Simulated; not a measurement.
# Vibrations at H_i in Li9S3N (Pm-3m)

Which modes are local to H_i in Li9S3N (Pm-3m), and how do they shift with mass?

Main program and level: unnamed code; plane-wave PAW DFT, PBEsol; finite-displacement force constants among the atoms nearest to a defect, the others at rest.

**1. Set-up**

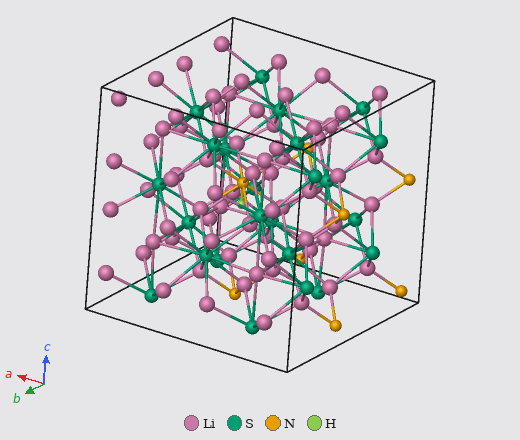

The starting structure, seen from a free direction (lithium pink, sulfur teal, nitrogen orange, hydrogen green). Bonds to atoms that aren't drawn are left out.

The cell holds 105 atoms: 72 Li, 24 S, 8 N and 1 H. Its edges and angles: a = 10.909 Å, b = 10.909 Å, c = 10.909 Å, α = 90.0°, β = 90.0°, γ = 90.0°. It derives from Li9S3N (space group Pm-3m). Nearest the centre at fractional (0.446, 0.446, 0.446): H105 at 0.93 Å, N104 at 1.03 Å, Li3 at 1.23 Å, Li19 at 2.03 Å, Li27 at 2.15 Å, Li60 at 2.15 Å, Li44 at 2.65 Å, Li69 at 2.65 Å. The cell carries charge +1.

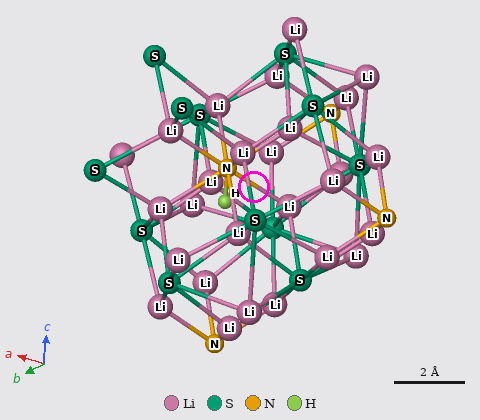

The atoms within 5 Å of the centre. A ring marks the centre wherever it is empty.

The cell's shortest repeat is 10.9 Å.

**2. Vibrational modes, charge +1**

Displacing only the atoms next to the defect is far cheaper than the whole cell and serves for modes that stay there; each atom costs up to six self-consistent solves.

The 6 atoms nearest to the defect's light atom are displaced in turn, the others stay at rest.

phon.qp1/input.yaml reads:

```yaml
crystal:
  lattice:
    - [10.90945604, 0.0, 0.0]
    - [0.0, 10.90945604, 0.0]
    - [0.0, 0.0, 10.90945604]
  atoms:
    - { symbol: Li, position: [0.39042251257, 0.10697314333, 0.39234621722] }
    - { symbol: Li, position: [0.10676828462, 0.10668164591, 0.10731688129] }
    - { symbol: Li, position: [0.37700363874, 0.37691121856, 0.38787227603] }
    - { symbol: Li, position: [0.1074672647, 0.39092834339, 0.10873151597] }
    - { symbol: Li, position: [0.3910194793, 0.1073781863, 0.10873299044] }
    - { symbol: Li, position: [0.39071855665, 0.39062641969, 0.10951656698] }
    - { symbol: Li, position: [0.24232862346, 0.24223997312, 0.24354223328] }
    - { symbol: Li, position: [0.10705760537, 0.39033401112, 0.39235043839] }
    - { symbol: Li, position: [0.10718469976, 0.10709274087, 0.39297413442] }
    - { symbol: S, position: [0.24925287026, 0.24916393282, 0.0013087495] }
    - { symbol: S, position: [-0.00070309773, 0.24866102399, 0.25014266356] }
    - { symbol: S, position: [0.24875087852, -0.000791714, 0.25013979075] }
    - { symbol: "N", position: [-0.0007225143, -0.00080851185, -0.0001962934] }
    - { symbol: Li, position: [0.39074172106, 0.10760100573, 0.89222770579] }
    - { symbol: Li, position: [0.10720730731, 0.10711434644, 0.61015750051] }
    - { symbol: Li, position: [0.39079061636, 0.39070303436, 0.89282148251] }
    - { symbol: Li, position: [0.10720917046, 0.39071290115, 0.60971333335] }
    - { symbol: Li, position: [0.39079985386, 0.10712443087, 0.60971079613] }
    - { symbol: Li, position: [0.38596668563, 0.38587930459, 0.61101668611] }
    - { symbol: Li, position: [0.24672069235, 0.24663105337, 0.75320876573] }
    - { symbol: Li, position: [0.10769398517, 0.39065453827, 0.89222717314] }
    - { symbol: Li, position: [0.10741993094, 0.10733156247, 0.89186167139] }
    - { symbol: S, position: [0.24785277693, 0.24776362054, 0.50215326557] }
    - { symbol: S, position: [-0.00070871062, 0.24936758455, 0.7512068889] }
    - { symbol: S, position: [0.24945513543, -0.00080441167, 0.75120985011] }
    - { symbol: "N", position: [-0.00071388768, -0.00080533335, 0.50130661011] }
    - { symbol: Li, position: [0.37716857293, 0.621376634, 0.38801859183] }
    - { symbol: Li, position: [0.10745309831, 0.60759080586, 0.10871989032] }
    - { symbol: Li, position: [0.3904235721, 0.89147312219, 0.39235640529] }
    - { symbol: Li, position: [0.10681835634, 0.89164386023, 0.10734725272] }
    - { symbol: Li, position: [0.39072379771, 0.60778457288, 0.10947680276] }
    - { symbol: Li, position: [0.39096027386, 0.89107141659, 0.108712169] }
    - { symbol: Li, position: [0.24257112634, 0.75598347695, 0.24370355565] }
    - { symbol: Li, position: [0.10719695066, 0.89129272614, 0.39294922048] }
    - { symbol: Li, position: [0.10705574936, 0.60808333771, 0.39236361541] }
    - { symbol: S, position: [0.2492732657, 0.74925536514, 0.00127122645] }
    - { symbol: S, position: [-0.00069191944, 0.74974408252, 0.25017429478] }
    - { symbol: S, position: [0.25024432766, 0.49923765847, 0.2526134913] }
    - { symbol: "N", position: [-0.00068986968, 0.49922896458, 0.00067494298] }
    - { symbol: Li, position: [0.39079551448, 0.60771215176, 0.89278922858] }
    - { symbol: Li, position: [0.10722491063, 0.60770961172, 0.60972875781] }
    - { symbol: Li, position: [0.39077544562, 0.89082785254, 0.89221704522] }
    - { symbol: Li, position: [0.10720951082, 0.89127971061, 0.61014131608] }
    - { symbol: Li, position: [0.38597893371, 0.61251938636, 0.61108426511] }
    - { symbol: Li, position: [0.39081128398, 0.8912835732, 0.60971696587] }
    - { symbol: Li, position: [0.24671259212, 0.75183544955, 0.75323904241] }
    - { symbol: Li, position: [0.10740478482, 0.89108527725, 0.89187020556] }
    - { symbol: Li, position: [0.10771320123, 0.60774454284, 0.89220018252] }
    - { symbol: S, position: [0.24789068735, 0.75064118991, 0.50214379096] }
    - { symbol: S, position: [-0.00070914713, 0.74905029637, 0.75120208166] }
    - { symbol: S, position: [0.25085005885, 0.49919117493, 0.74934496471] }
    - { symbol: "N", position: [-0.00070453691, 0.4992126418, 0.50081213888] }
    - { symbol: Li, position: [0.89138379627, 0.10710543961, 0.3929478338] }
    - { symbol: Li, position: [0.60768472485, 0.10736096536, 0.10871800672] }
    - { symbol: Li, position: [0.8915590433, 0.39033788512, 0.39235588194] }
    - { symbol: Li, position: [0.60787654509, 0.39063514373, 0.10947646865] }
    - { symbol: Li, position: [0.89172913632, 0.10673350002, 0.10734885674] }
    - { symbol: Li, position: [0.89116121006, 0.39087089328, 0.10871371943] }
    - { symbol: Li, position: [0.75605977732, 0.24248967392, 0.24371121655] }
    - { symbol: Li, position: [0.62145814223, 0.37708315759, 0.38802327186] }
    - { symbol: Li, position: [0.60817047748, 0.10697152161, 0.39236297738] }
    - { symbol: S, position: [0.74934528657, 0.2491849969, 0.00127044915] }
    - { symbol: S, position: [0.49933113869, 0.25015468246, 0.2526084628] }
    - { symbol: S, position: [0.74983261644, -0.0007824733, 0.25017422604] }
    - { symbol: "N", position: [0.49931849763, -0.00078151496, 0.00067491625] }
    - { symbol: Li, position: [0.89117411378, 0.10731864649, 0.89186967989] }
    - { symbol: Li, position: [0.6077945365, 0.10714255879, 0.60972730541] }
    - { symbol: Li, position: [0.89092179426, 0.39068217506, 0.89221804721] }
    - { symbol: Li, position: [0.61260236245, 0.38588914796, 0.61108053342] }
    - { symbol: Li, position: [0.89137183337, 0.10712049738, 0.61013966166] }
    - { symbol: Li, position: [0.89136957696, 0.3907213266, 0.60971687766] }
    - { symbol: Li, position: [0.7519267793, 0.24661818153, 0.75324192043] }
    - { symbol: Li, position: [0.60780009361, 0.39070398908, 0.89278939159] }
    - { symbol: Li, position: [0.60783131317, 0.10762565209, 0.89219870219] }
    - { symbol: S, position: [0.75072934672, 0.24780546323, 0.50213976719] }
    - { symbol: S, position: [0.49927862526, 0.2507658846, 0.7493454396] }
    - { symbol: S, position: [0.74913896987, -0.00079509881, 0.75120133057] }
    - { symbol: "N", position: [0.49930019354, -0.00078858096, 0.50081018229] }
    - { symbol: Li, position: [0.89155043465, 0.60807209102, 0.3923531863] }
    - { symbol: Li, position: [0.6078800186, 0.60779173812, 0.10948592247] }
    - { symbol: Li, position: [0.89140077082, 0.89130895071, 0.39294281808] }
    - { symbol: Li, position: [0.60765190484, 0.89105241751, 0.10875214911] }
    - { symbol: Li, position: [0.89114562301, 0.60756407899, 0.10875110566] }
    - { symbol: Li, position: [0.89174561869, 0.89165851558, 0.10738851959] }
    - { symbol: Li, position: [0.75602570534, 0.75593471372, 0.24381902119] }
    - { symbol: Li, position: [0.60815685019, 0.89146310451, 0.39235181776] }
    - { symbol: Li, position: [0.62135349097, 0.62126236909, 0.38801924453] }
    - { symbol: S, position: [0.74933058026, 0.74924235024, 0.00127997353] }
    - { symbol: S, position: [0.49929040012, 0.74828449741, 0.25260872425] }
    - { symbol: S, position: [0.7483763865, 0.49920293377, 0.25260792595] }
    - { symbol: "N", position: [0.49929840385, 0.49920834827, 0.00133086565] }
    - { symbol: Li, position: [0.89092825419, 0.60778376889, 0.89224130252] }
    - { symbol: Li, position: [0.61261725296, 0.61253052433, 0.6110198132] }
    - { symbol: Li, position: [0.89116877492, 0.89108249359, 0.89188315596] }
    - { symbol: Li, position: [0.60781180047, 0.8912982563, 0.60971465511] }
    - { symbol: Li, position: [0.89138237701, 0.60772332527, 0.60971505815] }
    - { symbol: Li, position: [0.89136180138, 0.89127346073, 0.61013009759] }
    - { symbol: Li, position: [0.75189054912, 0.75180202889, 0.75328155195] }
    - { symbol: Li, position: [0.60787769552, 0.89083970458, 0.89224039356] }
    - { symbol: Li, position: [0.60780697979, 0.60771713879, 0.89281164443] }
    - { symbol: S, position: [0.75070481995, 0.75061988891, 0.50208239688] }
    - { symbol: S, position: [0.49932896752, 0.74765063241, 0.74934891228] }
    - { symbol: S, position: [0.74773790197, 0.49923573919, 0.74934959474] }
    - { symbol: "N", position: [0.49932621456, 0.49923485837, 0.50111153157] }
    - { symbol: H, position: [0.49907715988, 0.49899854686, 0.40549240397] }
  host:
    repeats: [2, 2, 2]
    atoms:
      - { symbol: Li, position: [0.78303726, 0.21696274, 0.78303726] }
      - { symbol: Li, position: [0.21696274, 0.21696274, 0.21696274] }
      # ... 11 more atoms of the perfect host
total_charge: 1
basis:
  ecutwfc: 420
  xc_grid: 2
hamiltonian:
  xc: pbesol
kpoints:
  mp_grid: { grid: [1, 1, 1] }
scf:
  occupations: { method: fermi_dirac, width: 0.01 }
  max_iter: 100
output: {}
checkpoint:
  read: "../qp1.relax_smeared.run"
  write: "../phon.qp1.run"
  compress: false
  write_wavefunctions: false
  write_every: 100000
phonons:
  supercell: [1, 1, 1]
  displaced_sites: [2, 26, 59, 86, 103, 104]
```

Run with:

```bash
> dft run input.yaml --threads 4 --pin off --max-ram 7536MiB --backend cpu --events-out ev --progress --plain --runs-dir out
```

Numbers of over 12 decimals in the logs are rounded to 6 here.

Log:

```text
[... repeated set-up lines and file paths are left out, and long positions are rounded to six places ...]
Warning: the atoms were moved onto the symmetric positions of the space group found under crystal.symmetry.tolerance 1.0e-5 (fractional; [...]
Warning: checkpoint.read: the run can stay near the saved state's solution: 83 site(s) moved relative to the saved geometry (max |Δs| = 6.079e-6 fractional); [...]
Engine: dft, aarch64-unknown-linux-gnu
Pseudopotentials: kind: paw
Pseudopotential: Li, paw, valence charge 3, recommended cutoff 420 eV (normal), Li.paw
Pseudopotential: S, paw, valence charge 6, recommended cutoff 420 eV (normal), S.paw
Pseudopotential: N, paw, valence charge 5, recommended cutoff 420 eV (normal), N.paw
Pseudopotential: H, paw, valence charge 1, recommended cutoff 420 eV (normal), H.paw
Functional definition: PBEsol
  exchange = pbesol_x
  correlation = pbesol_c
Crystal: 105 atoms, lattice volume = 1298.402 Å³
Basis set: ecut = 420 eV, 25413 PW (Γ), exchange–correlation on 150×150×150 points (8 copies of the dense FFT grid, shifted against one another)
Bands: 305, of which v1, the nominal top of the filled ones, is band 200 counted from 1 (199 counted from 0)
Symmetry: 2 space group operations
k-points: 1
Non-local potential: Li, projectors of the file, l = 0: 3, l = 1: 2, l = 2: 1
Non-local potential: S, projectors of the file, l = 0: 2, l = 1: 2, l = 2: 2
Non-local potential: N, projectors of the file, l = 0: 2, l = 1: 2, l = 2: 1
Non-local potential: H, projectors of the file, l = 0: 2, l = 1: 1
PAW form: soft (Blöchl's): semilocal exchange-correlation on the pseudo side does not see the compensation charge
PAW frozen core: S, regenerated for the run's functional, and the local potential with it (the file was generated under x = pbe(κ = 0.804, μ = 0.219515), c = pbe(β = 0.066725))
PAW frozen core: N, regenerated for the run's functional, and the local potential with it (the file was generated under x = pbe(κ = 0.804, μ = 0.219515), c = pbe(β = 0.066725))
PAW one-centre angular grid: Li, 110 points (default); XC on 64 Gauss nodes
PAW one-centre angular grid: S, 110 points (default); XC on 64 Gauss nodes
PAW one-centre angular grid: N, 110 points (default); XC on 64 Gauss nodes
PAW one-centre angular grid: H, 110 points (default); XC on 64 Gauss nodes
Initial density: read from a saved state, or passed on in memory by an earlier SCF of this step, an earlier step, the calling program or the single point that the run made first, carried with its atoms to this geometry
Initial wavefunctions: pseudopotential atomic-orbital guess
Functional: x = pbesol(κ = 0.804, μ = 0.123457), c = pbesol(β = 0.046)
iter 1 solved again at ethr=3.77e-8 eV; its pass at ethr=3.10e-3 eV (dr2=1.51e-4 eV) is discarded
[...]
Internal energy: -39012.429693 eV  (E = F + TS)
E sigma→0 (E₀):  -39012.429693 eV
Fermi energy:    4.903469 eV
--- Per-component energies (eV) ---
  E_band       = -5951.513533
  E_kinetic    = 5264.644799
  E_local      = -12739.175287  (includes V_loc(G=0)·N_el)
  E_nonlocal   = -1334.412721
  E_hartree    = 3871.356770
  E_xc         = -3603.763600
  E_vxc        = -3771.924252  (∫ρ·V_xc dr)
  E_paw        = -16411.562454  (= ΣΔE_a)
  E_vpaw       = -1113.360435  (= ΣTr[D̂ρ^β])
  E_aug_tail   = 0.000824  (compensation charges beyond the density's cutoff)
  E_ewald      = -14061.229597
  E_core_change = 1.711574  (= ΣΔE_core)
  E_smearing   = -0.000000  (= −TS)
  E_closure    = -0.000000  (closes the sum)
  E_deformation_potential = 14.067355  (in the stress; not in F)
  Σ components = -39012.429693   (vs F -39012.429693, Δ=0.00e0)
--- Forces (eV/Å), atoms counted from 1 ---
  atom   1  Li    -0.00021110     0.00002944    -0.00029565
  atom   2  Li     0.00035769     0.00035769    -0.00013376
  atom   3  Li    -0.00007881    -0.00007881     0.00247338
  [... 15 atoms left out ...]
  atom  19  Li     0.00062730     0.00062730     0.00044269
  [... 7 atoms left out ...]
  atom  27  Li    -0.00121259     0.00108829     0.00167345
  [... 10 atoms left out ...]
  atom  38  S     -0.00276048    -0.00021980    -0.00190641
  [... 5 atoms left out ...]
  atom  44  Li     0.00041856    -0.00008473    -0.00007133
  [... 15 atoms left out ...]
  atom  60  Li     0.00108829    -0.00121259     0.00167345
  [... 8 atoms left out ...]
  atom  69  Li    -0.00008473     0.00041856    -0.00007133
  [... 17 atoms left out ...]
  atom  87  Li     0.00146333     0.00146333     0.00161808
  [... 16 atoms left out ...]
  atom 104  N     -0.00117099    -0.00117099    -0.00824351
  atom 105  H      0.00211110     0.00211110     0.00988878
  max |Σ_I F_I| component: 1.24e-5 eV/Å
--- Band table (eV) ---
  k-point 0: bands = ["-41.5286", "-41.5284", "-41.5284", "-41.5282", [... 297 left out ...] "11.3686", "11.3773", "11.4146", "11.4146"]
--- Phonons: 22 displaced members + reference (amplitude 0.0025 Å, Σ member SCF iterations 216) ---
  symmetry images taken by strict's conditions (phonons.symmetry_images: auto; settled by no image being taken that strict refuses)
  force constants formed among 6 of 105 sites (Li 2, Li 26, Li 59, Li 86, N 103, H 104); the other 99 at rest. The modes move the named sites alone.
  the frequencies, the zero-point energy and the sums are of the block with the acoustic sum rule laid on its rows. Row sums over every site: 1.0e-4 eV/Å² at the most
  transpose residual: 5.2e-5 eV/Å²
  largest component of a force at the reference: 9.9e-3 eV/Å on a named site, 2.8e-3 eV/Å on a site at rest
  frequencies among the named sites at Γ of the cell (cm⁻¹): 265.81 266.09 269.97 303.59 309.02 309.32 341.18 361.54 361.71 402.92 402.97 404.38 408.56 410.22 496.43 899.89 900.76 3169.83
  unstable modes among the named sites: 0
  frequencies as built, with no sum rule (cm⁻¹): 265.81 266.09 269.97 303.59 309.02 309.32 341.19 361.53 361.71 402.91 402.97 404.38 408.55 410.22 496.43 899.88 900.76 3169.83
  zero-point energy: 0.637538 eV/cell   skipped modes (ω ≤ 0): 0
  not written: the harmonic force-constant file, the file of eigenvectors (these modes' are written with the force constants), the density of states and the dispersion, which are of every site
[key lines of the parts left out:]
SCF converged after 13 iterations
Free energy (F): -39012.429693 eV
```

Run time: 3.4 min. Hardware: 4 threads of Arm Neoverse V2, shared host; peak memory 1.7 GiB.

Reading the cycles: dr2 is the Hartree energy of the density residual (eV), the measure of convergence; HF is the Harris–Foulkes estimate of the energy, which meets the free energy F at convergence.

Frequencies (cm⁻¹): 266, 266, 270, 304, 309, 309, 341, 362, 362, 403, 403, 404, 409, 410, 496, 900, 901, 3170.

The highest modes, neighbours within 0.3 cm⁻¹ together, with the atoms that hold the largest share of the mass-weighted motion:

| mode (cm⁻¹) | modes | mostly on | share |
| --- | --- | --- | --- |
| 3170 | 1 | H105 | 0.93 |
| 901 | 1 | H105 | 0.88 |
| 900 | 1 | H105 | 0.88 |
| 496 | 1 | 4 Li atoms | 0.98 |
| 410 | 1 | 4 Li atoms | 1.00 |
| 409 | 1 | 4 Li atoms | 1.00 |
| 404 | 1 | 4 Li atoms | 1.00 |
| 403 | 2 | 4 Li atoms | 0.85 |
| 362 | 2 | 4 Li atoms | 0.73 |
| 341 | 1 | 4 Li atoms | 1.00 |

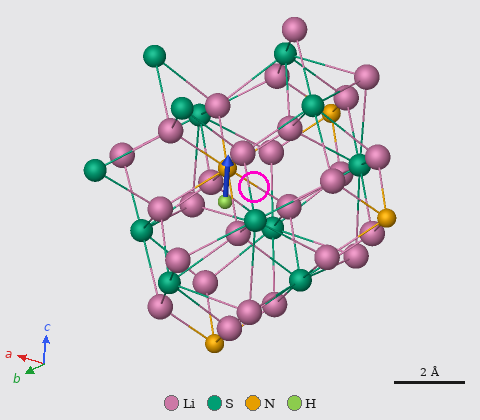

Displacements in the mode at 3170 cm⁻¹; arrows are exaggerated. A ring marks the centre wherever it is empty.

The same force constants with one atom's mass changed (harmonic; one of equivalent atoms and modes; a selection: the three modes with most weight on each atom were tried, and rows pass where the shift fits the atom's share). 0.113 u is the muon, whose zero-point motion makes the harmonic value poor.

| atom | mass (u) | new mass (u) | mode (cm⁻¹) | with the new mass (cm⁻¹) | old over new |
| --- | --- | --- | --- | --- | --- |
| H105 | 1.008 | 0.113 | 3170 | 9165 | 0.346 |
| H105 | 1.008 | 2.014 | 3170 | 2318 | 1.368 |
| H105 | 1.008 | 2.014 | 901 | 680 | 1.326 |
| H105 | 1.008 | 3.016 | 3170 | 1954 | 1.622 |
| H105 | 1.008 | 3.016 | 901 | 594 | 1.515 |
| Li3 | 6.940 | 6.015 | 362 | 369 | 0.979 |
| Li3 | 6.940 | 6.015 | 309 | 317 | 0.974 |
| N104 | 14.007 | 15.000 | 304 | 294 | 1.032 |
| N104 | 14.007 | 15.000 | 266 | 260 | 1.022 |

**3. What came out**

| Item | Value |
| --- | --- |
| atoms displaced | 6 |
| highest modes | 3170, 901, 900, 496 cm⁻¹ |
| highest mode lies on | H105, share 0.93 |

What this shows: The highest mode among the displaced atoms lies at 3170 cm⁻¹, with a share of 0.93 on H105. More than 3 % above the host's highest zone-centre mode (586 cm⁻¹, from a linear-response run of the host's unit cell, which may be at another functional or a lower cutoff, so it is good to some per cent) lie 3170 cm⁻¹ (H105), 901 cm⁻¹ (H105), 900 cm⁻¹ (H105). A mode above the host's spectrum can't spread into the crystal, and holding atoms can only lower the highest mode, so that one is local unless the host has higher modes off the zone centre. In the relaxed cell the nearest neighbours of H105 are N104 at 1.04 Å, Li3 at 1.89 Å and Li27 at 1.89 Å. Deuterium moves the 3170 cm⁻¹ mode to 2318 cm⁻¹, a ratio of 1.368 against √2 = 1.414 for a hydrogen on a fixed wall. These values are harmonic: anharmonicity lowers a free stretch of hydrogen by some per cent, and for hydrogen in a short hydrogen bond or a bridge it is much larger. Limits: harmonic modes at zero temperature, the far atoms held, one cell of 105 atoms sampled at the zone centre, and PBEsol's own bond lengths, which move frequencies by a few per cent.

[Logs are printed without paths, hosts, clocks, repeated set-up lines and the standing remarks that a program may print on its own settings, such as how far it seeks lower states.]

[Hosts, paths, dates, database ids (printed as entryN), source tags and the programs' standing remarks are cut or masked in the printed files.]

[For some hosts the program warned that the k-mesh of the response run may be too coarse for force constants and the static dielectric constant; such warnings are not shown here.]
